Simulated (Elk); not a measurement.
# How all numerical settings together moves the magnetism of Li2MnO2

Wanted: the cheapest choice of all numerical settings together that holds the magnetic results of Li2MnO2.

Method: revPBE with U = 4.90 eV, J = 0.90 eV on Mn d; all-electron APW+lo, Dirac cores, scalar-relativistic bands, in Elk 11.2.3 (patched build).

## (1) The starting structure

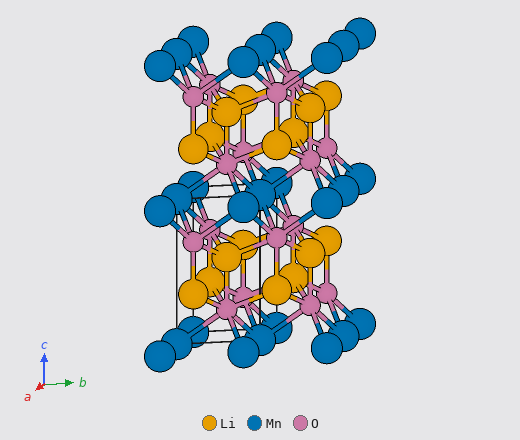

The starting structure, seen slightly off an axis (lithium orange, manganese blue, oxygen pink). 2×2×2 cells are drawn. Bonds to atoms that aren't drawn are left out. Some periodic images of atoms are drawn too.

As a file:

```cif
data_structure
_symmetry_space_group_name_H-M 'P 1'
_symmetry_Int_Tables_number 1
_cell_length_a 3.1950
_cell_length_b 3.1950
_cell_length_c 5.3030
_cell_angle_alpha 90.000
_cell_angle_beta 90.000
_cell_angle_gamma 120.000
_cell_volume 46.88
loop_
_atom_site_label
_atom_site_type_symbol
_atom_site_fract_x
_atom_site_fract_y
_atom_site_fract_z
_atom_site_occupancy
Li1 Li 0.66667 0.33333 0.39100 1
Li2 Li 0.33333 0.66667 0.60900 1
Mn3 Mn 0.00000 0.00000 0.00000 1
O4 O 0.33333 0.66667 0.24900 1
O5 O 0.66667 0.33333 0.75100 1
```

## (2) Rung 1 (rgkmax 5, mesh 4×4×2), start ferro +

Several settings change at once from rung to rung, from a quick look to a careful run; the headings and inputs name them.

The last three numbers of an atom's line are a seed field in its sphere. It points against the wanted moment and shrinks by the factor reducebf each loop.

elk.in

```
tasks
  0

xctype
  21

rgkmax
  5.0

nempty
  4

swidth
  0.003

reducebf
  0.6

epsengy
  1e-05

maxscl
  100

lmaxi
  3

lmaxapw
  6

lmaxo
  4

gmaxvr
  10.0

spinpol
  .true.

sppath
  './'

avec
  6.03767496818 0.00000000000 0.00000000000
  -3.01883748409 5.22877990225 0.00000000000
  0.00000000000 0.00000000000 10.02121763889

atoms
  3
  'Li.in'
  2
  0.6666666667 0.3333333333 0.3910000000   0.000000 0.000000 0.000000
  0.3333333333 0.6666666667 0.6090000000   0.000000 0.000000 0.000000
  'Mn.in'
  1
  0.0000000000 0.0000000000 0.0000000000   0.000000 0.000000 -0.337500
  'O.in'
  2
  0.3333333333 0.6666666667 0.2490000000   0.000000 0.000000 0.000000
  0.6666666667 0.3333333333 0.7510000000   0.000000 0.000000 0.000000

ngridk
  4 4 2

dft+u
  1 1
  2 2 0.180072 0.033074
```

Run with:

```
$ OMP_NUM_THREADS=4 elk
```

Numbers of over 12 decimals in the logs are rounded to 6 here.

The program printed:

```text
Warning(init1): few empty states an atom for a second variation :    4.000000000
 they are its basis, with spin, DFT+U, afieldc (12 by default), in Hartree-Fock and RDMFT; 30 and more for pressures
Warning(gndstate): forces or DFT+U at lmaxo under 8 : 4
  [figures from our tests cut]: type lmaxo 8 and lmaxapw 10

--- INFO.OUT ---
┌─────────────────────────┐
│ Elk code version 11.2.3 │
└─────────────────────────┘

All units are atomic (Hartree, Bohr, etc.)

┌─────────────────────────────────────────────────┐
│ Ground-state run starting from atomic densities │
└─────────────────────────────────────────────────┘

Lattice vectors :
   6.037674968       0.000000000       0.000000000
  -3.018837484       5.228779902       0.000000000
   0.000000000       0.000000000       10.02121764

Species : 1 (Li)
 parameters loaded from : Li.in
 name : lithium
 nuclear charge    :   -3.000000000
 electronic charge :    3.000000000
 atomic mass :    12652.66898
 muffin-tin radius :    1.778819175
 number of radial points in muffin-tin :    593
 inner part over the whole radius :   0.9844428210E-02
 number on inner part of muffin-tin    :    401
 approximate nuclear radius :   0.4000070961E-04
 number of mesh points to nuclear radius :    148
 atomic positions (lattice), magnetic fields (Cartesian) :
  1 :  -0.33333333  0.33333333  0.39100000    0.00000000  0.00000000  0.00000000
  2 :   0.33333333 -0.33333333 -0.39100000    0.00000000  0.00000000  0.00000000

Species : 2 (Mn)
 parameters loaded from : Mn.in
 name : manganese
 nuclear charge    :   -25.00000000
 electronic charge :    25.00000000
 atomic mass :    100145.9370
 muffin-tin radius :    2.400000000
 number of radial points in muffin-tin :    993
 inner part over the whole radius :   0.9953723401E-02
 number on inner part of muffin-tin    :    700
 approximate nuclear radius :   0.7074591925E-04
 number of mesh points to nuclear radius :    330
 atomic positions (lattice), magnetic fields (Cartesian) :
  1 :   0.00000000  0.00000000  0.00000000    0.00000000  0.00000000 -0.33750000

Species : 3 (O)
 parameters loaded from : O.in
 name : oxygen
 nuclear charge    :   -8.000000000
 electronic charge :    8.000000000
 atomic mass :    29165.12205
 muffin-tin radius :    1.778819175
 number of radial points in muffin-tin :    593
 inner part over the whole radius :   0.9995347948E-02
 number on inner part of muffin-tin    :    408
 approximate nuclear radius :   0.5115538663E-04
 number of mesh points to nuclear radius :    173
 atomic positions (lattice), magnetic fields (Cartesian) :
  1 :   0.33333333 -0.33333333  0.24900000    0.00000000  0.00000000  0.00000000
  2 :  -0.33333333  0.33333333 -0.24900000    0.00000000  0.00000000  0.00000000

Total number of atoms per unit cell :    5
Total muffin-tin volume :    152.2128527
 ratio of muffin-tin to unit cell volume :   0.4811281201

Spin treatment :
 spin-polarised
 global magnetic field (Cartesian) :    0.000000000       0.000000000       0.000000000
 collinear magnetisation in z-direction

Number of Bravais lattice symmetries :   24
Number of crystal symmetries         :   12
Crystal has inversion symmetry
Real symmetric eigensolver will be used

k-point grid :      4     4     2
k-point offset :    0.000000000       0.000000000       0.000000000
k-point set is reduced with full crystal symmetry group
Total number of k-points :        8

Muffin-tin radius times maximum |G+k| :    5.000000000
 using average radius
Maximum |G+k| for APW functions       :    2.627353969
Maximum (1/2)|G+k|²                   :    3.451494438
Maximum |G| for potential and density :    10.00000000
Constant for pseudocharge density :    6
 order of it for each species :   11  11  11
 order of it for pair densities of each species (exact exchange by exxq0 0: 11) :    4   7   4
Radial integration step length :    1

G-vector grid sizes :     20    20    32
Number of G-vectors :     5311

Maximum angular momentum used for
 APW functions            :    6
 outer part of muffin-tin :    4
 inner part of muffin-tin :    3

Number of empty states         :     20
Total number of valence states :     74
Total number of core states    :     14

Third-order local-orbitals added for an l without core states : T
Total number of local-orbitals :     57

Exchange-correlation functional :     21     0     0
 Revised PBE, Zhang-Yang, Phys. Rev. Lett. 80, 890 (1998)
 gradient requirement :    1
 generalised gradient approximation (GGA)

DFT+U calculation
 fully localised limit (FLL)
 see Phys. Rev. B 52, R5467 (1995)
 species : 2 (Mn), l = 2, U =   0.18007200, J =   0.03307400

Smearing type :    3
 Fermi-Dirac
Smearing width :   0.3000000000E-02
Effective electronic temperature (K) :    947.3250744

Mixing type :    3
 Broyden mixing, J. Phys. A: Math. Gen. 17, L317 (1984)

Kohn-Sham potential initialised from atomic data

┌──────────────────────────────┐
│ Self-consistent loop started │
└──────────────────────────────┘

┌─────────────────┐
│ Loop number : 1 │
└─────────────────┘

Energies :
 Fermi                       :     0.139131
 sum of occupied eigenvalues :     -761.75009032103
 electron kinetic            :      1340.2280883501
 core electron kinetic       :      1171.2209979671
 Coulomb                     :     -2590.8834414632
 Coulomb potential           :     -2005.1386257971
 nuclear-nuclear             :     -203.77563014292
 electron-nuclear            :     -2776.6743004638
 Hartree                     :      389.56648914346
 Madelung                    :     -1588.3141285647
 xc potential                :     -96.637011834074
 xc effective B-field        :    -0.355999
 external B-field            :      0.000000
 exchange                    :     -72.122028033951
 correlation                 :     -1.808794
 DFT+U                       :     0.292329
 electron entropic           :    -0.19827336317192E-02
 total energy                :     -1324.2958283163
 (external B-field energy excluded from total)

Density of states at Fermi energy :    62.14446943
 (states/Hartree/unit cell)

Estimated indirect band gap :   0.4763578405E-02
 from k-point 1 to k-point 7
Estimated direct band gap   :   0.5230534619E-02
 at k-point 1

Charges :
 core                        :    14.00000000
 valence                     :    33.00000000
 interstitial                :    3.438123084
 muffin-tins (core leakage)
  species : 1 (Li)
   atom 1                    :    2.232140643     (   0.000000000    )
   atom 2                    :    2.232140643     (   0.000000000    )
  species : 2 (Mn)
   atom 1                    :    23.07838897     ( -0.2246773594E-06)
  species : 3 (O)
   atom 1                    :    8.009603332     ( -0.2691898904E-06)
   atom 2                    :    8.009603332     ( -0.2691898904E-06)
 total in muffin-tins        :    43.56187692
 total calculated charge     :    46.99411288
 total charge                :    47.00000000
 error                       :   0.5887119342E-02

Moments :
 interstitial                :   0.3008237959
 muffin-tins
  species : 1 (Li)
   atom 1                    :   0.9897879213E-02
   atom 2                    :   0.9897879213E-02
  species : 2 (Mn)
   atom 1                    :    4.229568837
  species : 3 (O)
   atom 1                    :   0.8615740716E-01
   atom 2                    :   0.8615740716E-01
 total in muffin-tins        :    4.421679409
 total moment                :    4.722503205

[... earlier loops left out ...]

┌──────────────────┐
│ Loop number : 26 │
└──────────────────┘

Energies :
 Fermi                       :     0.172922
 sum of occupied eigenvalues :     -758.18945506676
 electron kinetic            :      1338.6087926874
 core electron kinetic       :      1171.1654829718
 Coulomb                     :     -2589.7552147189
 Coulomb potential           :     -2001.6715378746
 nuclear-nuclear             :     -203.77563014292
 electron-nuclear            :     -2777.7979893678
 Hartree                     :      391.81840479182
 Madelung                    :     -1588.9194457817
 xc potential                :     -94.708893595952
 xc effective B-field        :    -0.417816
 external B-field            :      0.000000
 exchange                    :     -71.861615941003
 correlation                 :     -1.814530
 DFT+U                       :     0.334611
 electron entropic           :    -0.60560320841076E-09
 total energy                :     -1324.4879569427
 (external B-field energy excluded from total)

Density of states at Fermi energy :   0.3757616689E-05
 (states/Hartree/unit cell)

Estimated indirect band gap :   0.9873945036E-01
 from k-point 5 to k-point 1
Estimated direct band gap   :   0.1054233989
 at k-point 1

Charges :
 core                        :    14.00000000
 valence                     :    33.00000000
 interstitial                :    3.751306495
 muffin-tins (core leakage)
  species : 1 (Li)
   atom 1                    :    2.257496670     (   0.000000000    )
   atom 2                    :    2.257496670     (   0.000000000    )
  species : 2 (Mn)
   atom 1                    :    23.49499699     ( -0.2246778710E-06)
  species : 3 (O)
   atom 1                    :    7.619351589     ( -0.2687684839E-06)
   atom 2                    :    7.619351589     ( -0.2687684839E-06)
 total in muffin-tins        :    43.24869350
 total calculated charge     :    46.99447712
 total charge                :    47.00000000
 error                       :   0.5522882422E-02

Moments :
 interstitial                :   0.2426449860
 muffin-tins
  species : 1 (Li)
   atom 1                    :   0.4064067817E-02
   atom 2                    :   0.4064067817E-02
  species : 2 (Mn)
   atom 1                    :    4.612706455
  species : 3 (O)
   atom 1                    :   0.6813503381E-01
   atom 2                    :   0.6813503381E-01
 total in muffin-tins        :    4.757104659
 total moment                :    4.999749645

┌──────────────────────────────┐
│ Self-consistent loop stopped │
└──────────────────────────────┘

Warning : forces or DFT+U at lmaxo under 8 : 4

Wrote STATE.OUT
```

Run time: 18 s. Hardware: 4 threads of Arm Neoverse V1, shared host; peak memory 0.2 GiB.

Spin moment in the muffin-tin sphere by atom:

```
atom  spin moment in the muffin-tin sphere (μB)
 Li1                                       0.00
 Li2                                       0.00
 Mn3                                       4.61
  O4                                       0.07
  O5                                       0.07
```

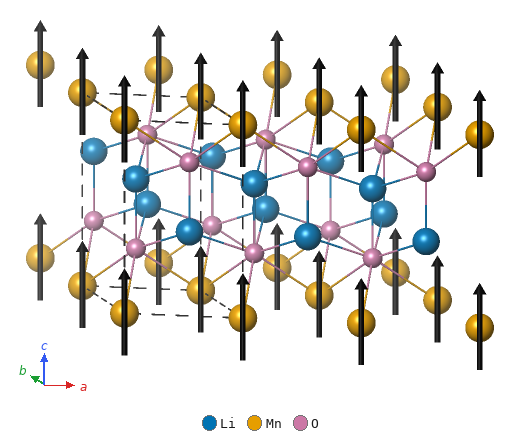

Spin moment in the muffin-tin sphere as arrows, the longest 4.61 μB. Up and down stand for the sign. Arrows give size and sign along the axis of quantisation, drawn up and down the page. Bonds to atoms that aren't drawn are left out. 3×2×1 cells are drawn. Some periodic images of atoms are drawn too.

Read from the output:

```yaml
magnetization: 5.000 μB
final_state: ferromagnetic
```

After 26 cycles the largest moment stands at 4.61 μB.

## (3) Rung 2 (rgkmax 6, mesh 4×4×4), start ferro +

Changes to elk.in since step 2:

```diff
@@ -7,6 +7,6 @@
 rgkmax
-  5.0
+  6.0
 
 nempty
-  4
+  6
 
@@ -31,6 +31,6 @@
 lmaxo
-  4
+  6
 
 gmaxvr
-  10.0
+  12.0
 
@@ -62,3 +62,3 @@
 ngridk
-  4 4 2
+  4 4 4
```

Run with:

```
$ OMP_NUM_THREADS=4 elk
```

The program printed:

```text
Warning(init1): few empty states an atom for a second variation :    6.000000000
 they are its basis, with spin, DFT+U, afieldc (12 by default), in Hartree-Fock and RDMFT; 30 and more for pressures
Warning(gndstate): forces or DFT+U at lmaxo under 8 : 6
  [figures from our tests cut]: type lmaxo 8 and lmaxapw 10

--- INFO.OUT ---
┌─────────────────────────┐
│ Elk code version 11.2.3 │
└─────────────────────────┘

All units are atomic (Hartree, Bohr, etc.)

┌─────────────────────────────────────────────────┐
│ Ground-state run starting from atomic densities │
└─────────────────────────────────────────────────┘

Lattice vectors :
   6.037674968       0.000000000       0.000000000
  -3.018837484       5.228779902       0.000000000
   0.000000000       0.000000000       10.02121764

Species : 1 (Li)
 muffin-tin radius :    1.778819175
 atomic positions (lattice), magnetic fields (Cartesian) :
  1 :  -0.33333333  0.33333333  0.39100000    0.00000000  0.00000000  0.00000000
  2 :   0.33333333 -0.33333333 -0.39100000    0.00000000  0.00000000  0.00000000

Species : 2 (Mn)
 muffin-tin radius :    2.400000000
 atomic positions (lattice), magnetic fields (Cartesian) :
  1 :   0.00000000  0.00000000  0.00000000    0.00000000  0.00000000 -0.33750000

Species : 3 (O)
 muffin-tin radius :    1.778819175
 atomic positions (lattice), magnetic fields (Cartesian) :
  1 :   0.33333333 -0.33333333  0.24900000    0.00000000  0.00000000  0.00000000
  2 :  -0.33333333  0.33333333 -0.24900000    0.00000000  0.00000000  0.00000000

Total number of atoms per unit cell :    5
Total muffin-tin volume :    152.2128527
 ratio of muffin-tin to unit cell volume :   0.4811281201

Spin treatment :
 spin-polarised
[...]
Madelung                    :     -1589.4425014520
 xc potential                :     -94.724575708073
 xc effective B-field        :    -0.417382
 external B-field            :      0.000000
 exchange                    :     -71.896672580585
 correlation                 :     -1.813282
 DFT+U                       :     0.337773
 electron entropic           :    -0.66853107751395E-09
 total energy                :     -1324.5682429974
 (external B-field energy excluded from total)

Density of states at Fermi energy :   0.4263062014E-05
 (states/Hartree/unit cell)

Estimated indirect band gap :   0.9433325930E-01
 from k-point 10 to k-point 1
Estimated direct band gap   :   0.1029128263
 at k-point 1

Charges :
 core                        :    14.00000000
 valence                     :    33.00000000
 interstitial                :    3.630986712
 muffin-tins (core leakage)
  species : 1 (Li)
   atom 1                    :    2.258467504     (   0.000000000    )
   atom 2                    :    2.258467504     (   0.000000000    )
  species : 2 (Mn)
   atom 1                    :    23.52151836     ( -0.2246772617E-06)
  species : 3 (O)
   atom 1                    :    7.665279962     ( -0.2687330118E-06)
   atom 2                    :    7.665279962     ( -0.2687330118E-06)
 total in muffin-tins        :    43.36901329
 total calculated charge     :    46.99918520
 total charge                :    47.00000000
 error                       :   0.8147958718E-03

Moments :
 interstitial                :   0.2166353361
 muffin-tins
  species : 1 (Li)
   atom 1                    :   0.4561162626E-02
   atom 2                    :   0.4561162626E-02
  species : 2 (Mn)
   atom 1                    :    4.627441048
  species : 3 (O)
   atom 1                    :   0.7339520574E-01
   atom 2                    :   0.7339520574E-01
 total in muffin-tins        :    4.783353785
 total moment                :    4.999989121

┌──────────────────────────────┐
│ Self-consistent loop stopped │
└──────────────────────────────┘

Warning : forces or DFT+U at lmaxo under 8 : 6

Wrote STATE.OUT
```

The job ended after 54 s (4 threads; peak memory 0.3 GiB).

Spin moment in the muffin-tin sphere by atom:

| atom | spin moment in the muffin-tin sphere (μB) |
| --- | --- |
| Li1 | 0.00 |
| Li2 | 0.00 |
| Mn3 | 4.63 |
| O4 | 0.07 |
| O5 | 0.07 |

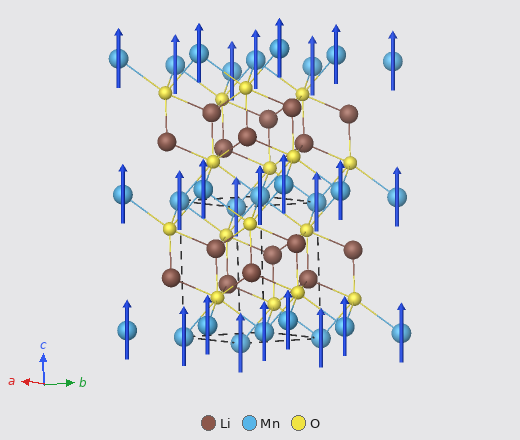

Spin moment in the muffin-tin sphere as arrows, the longest 4.63 μB. Up and down stand for the sign. Arrows give size and sign along the axis of quantisation, drawn up and down the page. Bonds to atoms that aren't drawn are left out. 2×2×2 cells are drawn. Some periodic images of atoms are drawn too.

Numbers from this step:

```yaml
magnetization: 5.000 μB
final_state: ferromagnetic
```

The largest moment moves by +0.01 μB from rung 1, at 2.8 times its CPU time.

## (4) Rung 3 (rgkmax 7, mesh 8×8×4), start ferro +

Changes to elk.in since step 3:

```diff
@@ -7,6 +7,6 @@
 rgkmax
-  6.0
+  7.0
 
 nempty
-  6
+  10
 
@@ -28,3 +28,3 @@
 lmaxapw
-  6
+  8
 
@@ -62,3 +62,3 @@
 ngridk
-  4 4 4
+  8 8 4
```

Run with:

```
$ OMP_NUM_THREADS=4 elk
```

The program printed:

```text
Warning(init1): few empty states an atom for a second variation :    10.00000000
 they are its basis, with spin, DFT+U, afieldc (12 by default), in Hartree-Fock and RDMFT; 30 and more for pressures
Warning(gndstate): forces or DFT+U at lmaxo under 8 : 6
  [figures from our tests cut]: type lmaxo 8 and lmaxapw 10

--- INFO.OUT ---
┌─────────────────────────┐
│ Elk code version 11.2.3 │
└─────────────────────────┘

All units are atomic (Hartree, Bohr, etc.)

┌─────────────────────────────────────────────────┐
[...]
Moments :
 interstitial                :   0.2007182176
 muffin-tins
  species : 1 (Li)
   atom 1                    :   0.4391136009E-02
   atom 2                    :   0.4391136009E-02
  species : 2 (Mn)
   atom 1                    :    4.635837132
  species : 3 (O)
   atom 1                    :   0.7729128389E-01
   atom 2                    :   0.7729128389E-01
 total in muffin-tins        :    4.799201971
 total moment                :    4.999920189

┌──────────────────────────────┐
│ Self-consistent loop stopped │
└──────────────────────────────┘

Warning : forces or DFT+U at lmaxo under 8 : 6

Wrote STATE.OUT

[key lines of the parts left out:]
total energy                :     -1324.5818430549
```

It took 2.8 min on 4 threads; peak memory 0.28 GiB; 11 min of CPU time.

This step gave:

- magnetization: 5.000 μB
- final state: ferromagnetic
- largest moment: 4.636 μB

The largest moment moves by +0.01 μB from rung 2, at 3.7 times its CPU time.

(Part 1 of 2 ends here.)

[Logs and program files are shortened in this print: banners, set-up blocks, solver, clock and traceback lines can be left out without a mark of their own.]

[Logs are printed without paths, hosts, clocks, repeated set-up lines and the standing remarks that a program may print on its own settings, such as how far it seeks lower states.]

[Hosts, paths, dates, database ids (printed as entryN), source tags and the programs' standing remarks are cut or masked in the printed files.]

[Where a cell is said to come from a database of computed structures, the database is the Materials Project.]
